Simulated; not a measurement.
# AlFe (Pm-3m): from the first guess to the electronic structure

Aim: bring AlFe (Pm-3m) to zero pressure, then compute its bands, density of states and charges.

Method: DFT PBE, scalar-relativistic, plane waves, PAW.

### 1 Starting point

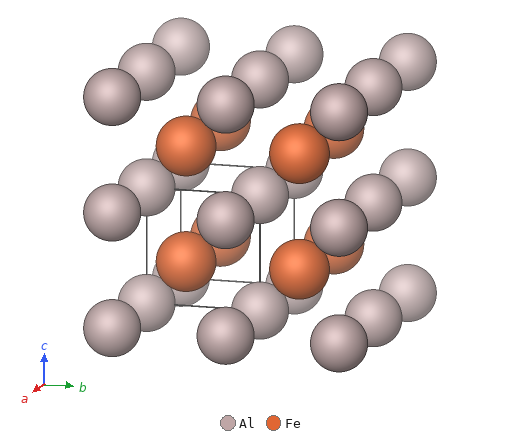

The starting structure, seen slightly off an axis (aluminium light grey, iron orange). 2×2×2 cells are drawn. Atoms on the faces are drawn again on the opposite ones.

Structure file:

```cif
data_structure
_symmetry_space_group_name_H-M 'P 1'
_symmetry_Int_Tables_number 1
_cell_length_a 2.9100
_cell_length_b 2.9100
_cell_length_c 2.9100
_cell_angle_alpha 90.000
_cell_angle_beta 90.000
_cell_angle_gamma 90.000
_cell_volume 24.64
loop_
_atom_site_label
_atom_site_type_symbol
_atom_site_fract_x
_atom_site_fract_y
_atom_site_fract_z
_atom_site_occupancy
Al1 Al 0.00000 0.00000 0.00000 1
Fe1 Fe 0.50000 0.50000 0.50000 1
```

Starting moments: Fe 2.50 μB.

### 2 At the starting volume

Input file input.yaml:

```yaml
crystal:
  lattice:
    - [2.91, 0.0, 0.0]
    - [0.0, 2.91, 0.0]
    - [0.0, 0.0, 2.91]
  atoms:
    - { symbol: Al, position: [0.0, 0.0, 0.0] }
    - { symbol: Fe, position: [0.5, 0.5, 0.5], spin: 2.5 }
basis:
  ecutwfc: 420
  ecutrho_ratio: 4
kpoints:
  mp_grid: { grid: [16, 16, 16] }
hamiltonian:
  xc: pbe
scf:
  occupations: { method: gaussian, width: 0.05 }
output:
  forces: true
  stress: true
  eigenvalues: true
  populations: true
magnetization:
  spin_polarized: true
```

On the command line:

```bash
$ dft run input.yaml --threads 2 --pin off --max-ram 5120MiB --backend cpu --events-out ev --progress --plain --runs-dir out
```

Standard output:

```text
Warning: RAYON_NUM_THREADS=2 ignored (pool sized by the plan → 2); use --threads N
Engine: dft, x86_64-unknown-linux-gnu
Pseudopotentials: kind: paw
Pseudopotential: Al, paw, valence charge 3, recommended cutoff 420 eV (normal), Al.paw
Pseudopotential: Fe, paw, valence charge 16, recommended cutoff 420 eV (normal), Fe.paw
Functional definition: PBE
  parameter kappa = 0.804
  parameter beta = 0.06672455060314922
  exchange = pbe_x(kappa = kappa, mu = beta*pi^2/3)
  correlation = pbe_c(beta = beta)
Crystal: 2 atoms, lattice volume = 24.642 Å³
Basis set: ecut = 420 eV, 461 PW (Γ), exchange–correlation on 40×40×40 points (8 copies of the dense FFT grid, shifted against one another)
Bands: 15, of which v1, the nominal top of the filled ones, is band 10 counted from 1 (9 counted from 0)
Symmetry: 48 space group operations
Space group: Pm-3m (ITA 221), of the structure as read, at distance tolerance 2.9e-5 Å
Magnetic group: BNS 221.92 (UNI 1594), of the structure as read, at distance tolerance 2.9e-5 Å
k-points: 165 of 4096
Non-local potential: Al, projectors of the file, l = 0: 2, l = 1: 2, l = 2: 1
Non-local potential: Fe, projectors of the file, l = 0: 3, l = 1: 2, l = 2: 3, l = 3: 1
PAW form: soft (Blöchl's): semilocal exchange-correlation on the pseudo side does not see the compensation charge
PAW one-centre angular grid: Al, 110 points (default); XC on 64 Gauss nodes
PAW one-centre angular grid: Fe, 590 points (default); XC on 64 Gauss nodes
Initial density: superposition of atomic densities (chi_scale 0.1, normalization cell)
Starting moments: Σ|m| = 2.5 μB on 1 of 2 sites
Initial wavefunctions: pseudopotential atomic-orbital guess
Functional: x = pbe(κ = 0.804, μ = 0.2195149727645171), c = pbe(β = 0.06672455060314922)
SCF iter   1: F=—  HF=-5018.548441 eV  |F-HF|=—  |Δ(HF+E_count)|=         —  Δρ=1.53e-1 (↑1.53e-1 ↓6.81e-2)  dr2=1.55e0  dr2_m=2.62e0  M=0.924 μB ∫|m|=1.078 μB  β_m=0.30  ethr=3.10e-3  ⟨swp⟩=4.2  Hψ=22437  notcnv=0
Mixer restart at iter 1: flushing history
preconditioner: auto → none  [metal: Δε(μ)=0.003 eV  Ē_g=8.625 eV  σ=0.050 eV  W_gap=0.04  n_scr=6 (ndim 8)  ℏωp=24.8 eV  f_vac=0.000  D(μ)=2.73/eV (n_scr^D=32)  sad-step TF]
SCF iter   2: F=—  HF=-5017.786635 eV  |F-HF|=—  |Δ(HF+E_count)|=   7.62e-1  Δρ=7.83e-2 (↑7.83e-2 ↓7.29e-2)  dr2=1.67e-1  dr2_m=1.24e0  M=0.916 μB ∫|m|=1.083 μB  β_m=0.49  ethr=3.10e-3  ⟨swp⟩=2.9  Hψ=10967  notcnv=0  defer=380
SCF iter   3: F=—  HF=-5018.890765 eV  |F-HF|=—  |Δ(HF+E_count)|=    1.10e0  Δρ=7.90e-2 (↑7.90e-2 ↓1.37e-2)  dr2=1.30e0  dr2_m=3.07e-1  M=0.801 μB ∫|m|=0.943 μB  β_m=0.43  ethr=8.78e-4  ⟨swp⟩=3.4  Hψ=11290  notcnv=0  defer=380
SCF iter   4: F=—  HF=-5018.572429 eV  |F-HF|=—  |Δ(HF+E_count)|=   3.18e-1  Δρ=1.04e-2 (↑1.84e-3 ↓1.04e-2)  dr2=2.43e-2  dr2_m=5.61e-3  M=0.748 μB ∫|m|=0.885 μB  β_m=0.72  ethr=8.78e-4  ⟨swp⟩=2.9  Hψ=12116  notcnv=0  defer=389
SCF iter   5: F=—  HF=-5018.605745 eV  |F-HF|=—  |Δ(HF+E_count)|=   3.33e-2  Δρ=6.03e-3 (↑4.08e-3 ↓6.03e-3)  dr2=1.90e-2  dr2_m=3.91e-4  M=0.720 μB ∫|m|=0.844 μB  β_m=0.86  ethr=1.28e-4  ⟨swp⟩=2.5  Hψ=7905  notcnv=0  defer=389
SCF iter   6: F=—  HF=-5018.605534 eV  |F-HF|=—  |Δ(HF+E_count)|=   2.12e-4  Δρ=1.79e-3 (↑1.21e-3 ↓1.79e-3)  dr2=1.89e-3  dr2_m=2.22e-5  M=0.710 μB ∫|m|=0.824 μB  β_m=0.77  ethr=1.00e-4  ⟨swp⟩=2.2  Hψ=7895  notcnv=0  defer=389
SCF iter   7: F=—  HF=-5018.605631 eV  |F-HF|=—  |Δ(HF+E_count)|=   9.69e-5  Δρ=4.96e-4 (↑3.62e-4 ↓4.96e-4)  dr2=1.41e-4  dr2_m=1.51e-6  M=0.712 μB ∫|m|=0.827 μB  β_m=0.88  ethr=9.94e-6  ⟨swp⟩=1.4  Hψ=6634  notcnv=0  defer=386
SCF iter   8: F=—  HF=-5018.605628 eV  |F-HF|=—  |Δ(HF+E_count)|=   2.30e-6  Δρ=5.20e-5 (↑5.20e-5 ↓1.89e-5)  dr2=1.05e-6  dr2_m=8.82e-8  M=0.713 μB ∫|m|=0.828 μB  β_m=0.91  ethr=7.43e-7  ⟨swp⟩=2.1  Hψ=5885  notcnv=0  defer=386
SCF iter   9: F=—  HF=-5018.605647 eV  |F-HF|=—  |Δ(HF+E_count)|=   1.84e-5  Δρ=1.04e-5 (↑1.04e-5 ↓6.91e-6)  dr2=8.31e-9  dr2_m=1.47e-8  M=0.713 μB ∫|m|=0.828 μB  β_m=0.96  ethr=5.54e-9  ⟨swp⟩=2.3  Hψ=7170  notcnv=0  defer=386
SCF iter  10: F=-5018.605647 eV  HF=-5018.605647 eV  |F-HF|=5.68e-8  |Δ(HF+E_count)|=   8.74e-9  Δρ=8.87e-6 (↑7.70e-6 ↓8.87e-6)  dr2=6.33e-8  dr2_m=1.89e-10  M=0.713 μB ∫|m|=0.828 μB  ethr=4.37e-11  ⟨swp⟩=6.3  Hψ=18901  notcnv=0
SCF 1 converged in 10 iterations: F = -5018.605647 eV  dr2 = 6.33e-8
SCF converged after 10 iterations
Magnetization: 0.7127 μB (9.8564 up, 9.1436 down)
Absolute magnetization: 0.8276 μB (∫|ρ↑−ρ↓|, with the PAW one-centre terms)
Spin contamination: 0.0089 ħ² per cell (⟨S²⟩ above its minimum at these occupations)
Per-site moments (μB) at R_I (Å): [(-0.030989897702682963, 1.0395552440677456), (0.7532990711027182, 1.0395552440677456)]
Free energy (F): -5018.605647 eV
Harris-Foulkes:  -5018.605647 eV  (|F-HF|=5.68e-8)
Internal energy: -5018.602351 eV  (E = F + TS)
E sigma→0 (E₀):  -5018.603999 eV
Entropy (-TS):   -0.003295 eV (-1.648 meV/atom)
Fermi energy:    13.507038 eV
--- Per-component energies (eV) ---
  E_band       = -258.048938
  E_kinetic    = 380.009398
  E_local      = -2784.313805  (includes V_loc(G=0)·N_el)
  E_nonlocal   = 226.717019
  E_hartree    = 1202.590752
  E_xc         = -159.281097
  E_vxc        = -182.954337  (∫ρ·V_xc dr)
  E_paw        = -1833.564300  (= ΣΔE_a)
  E_vpaw       = -302.707043  (= ΣTr[D̂ρ^β])
  E_aug_tail   = 0.000783  (compensation charges beyond the density's cutoff)
  E_ewald      = -2050.761102
  E_smearing   = -0.003295  (= −TS)
  E_closure    = 0.000000  (closes the sum)
  Σ components = -5018.605647   (vs F -5018.605647, Δ=0.00e0)
--- Forces (eV/Å), atoms counted from 1 ---
  atom   1  Al    -0.00000000    -0.00000000    -0.00000000
  atom   2  Fe     0.00000000    -0.00000000     0.00000000
  max |Σ_I F_I| component: 2.90e-29 eV/Å
--- Stress (GPa, compression-positive) ---
       -6.031025       0.000000       0.000000
       -0.000000      -6.031025       0.000000
       -0.000000       0.000000      -6.031025
  P = ⅓ Tr σ = -6.0310 GPa (-60.310 kbar)
--- Band table (eV; the first three rows and the last of 330) ---
  k-point 0 ↑: bands = ["-73.2224", "-39.2840", "-39.2840", "-39.2840", "3.2446", "11.0645", "11.0645", "13.0789", "13.0789", "13.0789", "19.5826", "19.5826", "19.5826", "22.5692", "22.5692"]
  k-point 1 ↑: bands = ["-73.2223", "-39.2860", "-39.2839", "-39.2839", "3.3162", "11.0583", "11.0851", "13.0369", "13.0369", "13.0833", "18.9257", "19.6859", "19.6859", "22.5531", "23.1697"]
  k-point 2 ↑: bands = ["-73.2218", "-39.2917", "-39.2834", "-39.2834", "3.5300", "11.0232", "11.1444", "12.9218", "12.9218", "13.0956", "17.7036", "19.9852", "19.9852", "22.5058", "24.1995"]
  k-point 164 ↓: bands = ["-72.3750", "-38.5094", "-38.5094", "-38.5094", "10.3839", "10.3839", "10.3839", "14.4898", "14.4898", "16.4141", "16.4141", "16.4141", "17.2897", "19.5742", "19.5742"]
--- Löwdin populations: 2 sites ---
  site symbol       q [e]    m [muB]
     0     Al      3.1668    -0.0704
     1     Fe     15.6760     0.7820
  spilling = 0.008272 (of n_electrons = 19.000000)
```

Run time: 14 s. Hardware: 2 threads of AMD EPYC (Zen 3), shared host; peak memory 0.42 GiB.

In short: volume 12.321 Å³/atom, pressure -6.03 GPa, a metal on this mesh, moments in the atoms' spheres Fe 0.75 μB.

### 3 Next volume: 11.826 Å³/atom

Edit input.yaml of step 2 so:

```diff
@@ -2,8 +2,8 @@
   lattice:
-    - [2.91, 0.0, 0.0]
-    - [0.0, 2.91, 0.0]
-    - [0.0, 0.0, 2.91]
+    - [2.8704646787, 0.0, 0.0]
+    - [0.0, 2.8704646787, 0.0]
+    - [0.0, 0.0, 2.8704646787]
   atoms:
     - { symbol: Al, position: [0.0, 0.0, 0.0] }
-    - { symbol: Fe, position: [0.5, 0.5, 0.5], spin: 2.5 }
+    - { symbol: Fe, position: [0.5, 0.5, 0.5], spin: 0.83 }
 basis:
```

On the command line:

```bash
$ dft run input.yaml --threads 2 --pin off --max-ram 5120MiB --backend cpu --events-out ev --progress --plain --runs-dir out
```

Standard output:

```text
Warning: RAYON_NUM_THREADS=2 ignored (pool sized by the plan → 2); use --threads N
[... 9 set-up lines as earlier in the session ...]
Crystal: 2 atoms, lattice volume = 23.651 Å³
Basis set: ecut = 420 eV, 461 PW (Γ), exchange–correlation on 40×40×40 points (8 copies of the dense FFT grid, shifted against one another)
Bands: 14, of which v1, the nominal top of the filled ones, is band 10 counted from 1 (9 counted from 0)
[... 2 set-up lines as earlier in the session ...]
Magnetic group: BNS 221.92 (UNI 1594), of the structure as read, at distance tolerance 2.9e-5 Å
k-points: 165 of 4096
[... 6 set-up lines as earlier in the session ...]
Starting moments: Σ|m| = 0.83 μB on 1 of 2 sites
[... 2 set-up lines as earlier in the session ...]
SCF iter   1: F=—  HF=-5018.158898 eV  |F-HF|=—  |Δ(HF+E_count)|=         —  Δρ=5.84e-2 (↑4.96e-2 ↓5.84e-2)  dr2=1.64e0  dr2_m=3.61e-2  M=0.836 μB ∫|m|=0.912 μB  β_m=0.30  ethr=3.10e-3  ⟨swp⟩=4.3  Hψ=21417  notcnv=0
Mixer restart at iter 1: flushing history
preconditioner: auto → none  [metal: Δε(μ)=0.019 eV  Ē_g=7.765 eV  σ=0.050 eV  W_gap=0.21  n_scr=6 (ndim 8)  ℏωp=25.3 eV  f_vac=0.000  D(μ)=2.54/eV (n_scr^D=32)  sad-step TF]
SCF iter   2: F=—  HF=-5017.534805 eV  |F-HF|=—  |Δ(HF+E_count)|=   6.24e-1  Δρ=2.10e-2 (↑2.10e-2 ↓1.57e-2)  dr2=1.69e-1  dr2_m=1.71e-2  M=0.815 μB ∫|m|=0.906 μB  β_m=0.33  ethr=3.10e-3  ⟨swp⟩=2.7  Hψ=10797  notcnv=0  defer=101
SCF iter   3: F=—  HF=-5017.931749 eV  |F-HF|=—  |Δ(HF+E_count)|=   3.97e-1  Δρ=1.45e-2 (↑1.45e-2 ↓8.41e-3)  dr2=1.01e-1  dr2_m=4.20e-3  M=0.788 μB ∫|m|=0.884 μB  β_m=0.64  ethr=8.89e-4  ⟨swp⟩=2.0  Hψ=6149  notcnv=0  defer=103
SCF iter   4: F=—  HF=-5018.566947 eV  |F-HF|=—  |Δ(HF+E_count)|=   6.35e-1  Δρ=9.47e-3 (↑3.98e-3 ↓9.47e-3)  dr2=4.27e-2  dr2_m=2.00e-3  M=0.723 μB ∫|m|=0.827 μB  β_m=0.82  ethr=5.33e-4  ⟨swp⟩=3.1  Hψ=9476  notcnv=0  defer=97
SCF iter   5: F=—  HF=-5018.622505 eV  |F-HF|=—  |Δ(HF+E_count)|=   5.56e-2  Δρ=1.79e-3 (↑1.79e-3 ↓9.62e-4)  dr2=1.40e-4  dr2_m=3.73e-4  M=0.692 μB ∫|m|=0.795 μB  β_m=0.91  ethr=2.25e-4  ⟨swp⟩=2.6  Hψ=9320  notcnv=0  defer=99
SCF iter   6: F=—  HF=-5018.622871 eV  |F-HF|=—  |Δ(HF+E_count)|=   3.66e-4  Δρ=8.91e-4 (↑8.91e-4 ↓6.46e-4)  dr2=4.18e-4  dr2_m=3.36e-6  M=0.686 μB ∫|m|=0.787 μB  β_m=0.95  ethr=7.36e-7  ⟨swp⟩=2.1  Hψ=8465  notcnv=0  defer=96
SCF iter   7: F=—  HF=-5018.622881 eV  |F-HF|=—  |Δ(HF+E_count)|=   9.77e-6  Δρ=1.26e-4 (↑9.69e-5 ↓1.26e-4)  dr2=7.47e-6  dr2_m=6.34e-8  M=0.686 μB ∫|m|=0.787 μB  β_m=0.98  ethr=7.36e-7  ⟨swp⟩=2.0  Hψ=7508  notcnv=0  defer=96
SCF iter   8: F=—  HF=-5018.622901 eV  |F-HF|=—  |Δ(HF+E_count)|=   1.96e-5  Δρ=2.27e-5 (↑2.27e-5 ↓1.45e-5)  dr2=2.52e-7  dr2_m=5.35e-9  M=0.686 μB ∫|m|=0.787 μB  β_m=0.99  ethr=3.93e-8  ⟨swp⟩=2.1  Hψ=5593  notcnv=0  defer=96
SCF iter   9: F=—  HF=-5018.622901 eV  |F-HF|=—  |Δ(HF+E_count)|=   2.43e-8  Δρ=6.23e-6 (↑6.23e-6 ↓3.69e-6)  dr2=2.11e-8  dr2_m=4.33e-10  M=0.686 μB ∫|m|=0.787 μB  β_m=0.97  ethr=1.33e-9  ⟨swp⟩=2.3  Hψ=5886  notcnv=0  defer=96
SCF iter  10: F=-5018.622901 eV  HF=-5018.622901 eV  |F-HF|=1.17e-9  |Δ(HF+E_count)|=  4.14e-10  Δρ=1.63e-6 (↑7.13e-7 ↓1.63e-6)  dr2=1.28e-9  dr2_m=4.92e-11  M=0.686 μB ∫|m|=0.787 μB  ethr=1.11e-10  ⟨swp⟩=3.1  Hψ=15161  notcnv=0
SCF 1 converged in 10 iterations: F = -5018.622901 eV  dr2 = 1.28e-9
SCF converged after 10 iterations
Magnetization: 0.6862 μB (9.8431 up, 9.1569 down)
Absolute magnetization: 0.7867 μB (∫|ρ↑−ρ↓|, with the PAW one-centre terms)
Spin contamination: 0.0075 ħ² per cell (⟨S²⟩ above its minimum at these occupations)
Per-site moments (μB) at R_I (Å): [(-0.02703904835972809, 1.0254318246233063), (0.7179788027030256, 1.0254318246233063)]
Free energy (F): -5018.622901 eV
Harris-Foulkes:  -5018.622901 eV  (|F-HF|=1.17e-9)
Internal energy: -5018.619720 eV  (E = F + TS)
E sigma→0 (E₀):  -5018.621310 eV
Entropy (-TS):   -0.003181 eV (-1.590 meV/atom)
Fermi energy:    14.150045 eV
--- Per-component energies (eV) ---
  E_band       = -246.294473
  E_kinetic    = 382.118467
  E_local      = -2740.825555  (includes V_loc(G=0)·N_el)
  E_nonlocal   = 226.426193
  E_hartree    = 1186.310242
  E_xc         = -160.062687
  E_vxc        = -183.989836  (∫ρ·V_xc dr)
  E_paw        = -1833.580607  (= ΣΔE_a)
  E_vpaw       = -302.642528  (= ΣTr[D̂ρ^β])
  E_aug_tail   = 0.000756  (compensation charges beyond the density's cutoff)
  E_ewald      = -2079.006529
  E_smearing   = -0.003181  (= −TS)
  E_closure    = 0.000000  (closes the sum)
  Σ components = -5018.622901   (vs F -5018.622901, Δ=0.00e0)
--- Forces (eV/Å), atoms counted from 1 ---
  atom   1  Al    -0.00000000     0.00000000    -0.00000000
  atom   2  Fe     0.00000000    -0.00000000     0.00000000
  max |Σ_I F_I| component: 2.48e-29 eV/Å
--- Stress (GPa, compression-positive) ---
        0.703141       0.000000       0.000000
       -0.000000       0.703141       0.000000
        0.000000       0.000000       0.703141
  P = ⅓ Tr σ = 0.7031 GPa (7.031 kbar)
--- Band table (eV; the first three rows and the last of 330) ---
  k-point 0 ↑: bands = ["-72.5383", "-38.5999", "-38.5999", "-38.5999", "3.6744", "11.6040", "11.6040", "13.7712", "13.7712", "13.7712", "20.4835", "20.4835", "20.4835", "23.4442"]
  k-point 1 ↑: bands = ["-72.5381", "-38.6022", "-38.5997", "-38.5997", "3.7483", "11.5985", "11.6260", "13.7266", "13.7266", "13.7759", "19.8086", "20.5901", "20.5901", "23.4240"]
  k-point 2 ↑: bands = ["-72.5376", "-38.6090", "-38.5991", "-38.5991", "3.9686", "11.5651", "11.6893", "13.6044", "13.6044", "13.7891", "18.5622", "20.8990", "20.8990", "23.3641"]
  k-point 164 ↓: bands = ["-71.7262", "-37.8698", "-37.8698", "-37.8698", "10.8933", "10.8933", "10.8933", "15.1951", "15.1951", "17.1323", "17.1323", "17.1323", "18.3478", "20.5036"]
--- Löwdin populations: 2 sites ---
  site symbol       q [e]    m [muB]
     0     Al      3.1442    -0.0627
     1     Fe     15.6987     0.7474
  spilling = 0.008270 (of n_electrons = 19.000000)
```

It took 14 s on 2 threads of AMD EPYC (Zen 3), shared host; peak memory 0.41 GiB.

Read off: volume 11.826 Å³/atom, pressure 0.70 GPa, metallic, moments in the atoms' spheres Fe 0.72 μB.

[end of part 1 of 2]
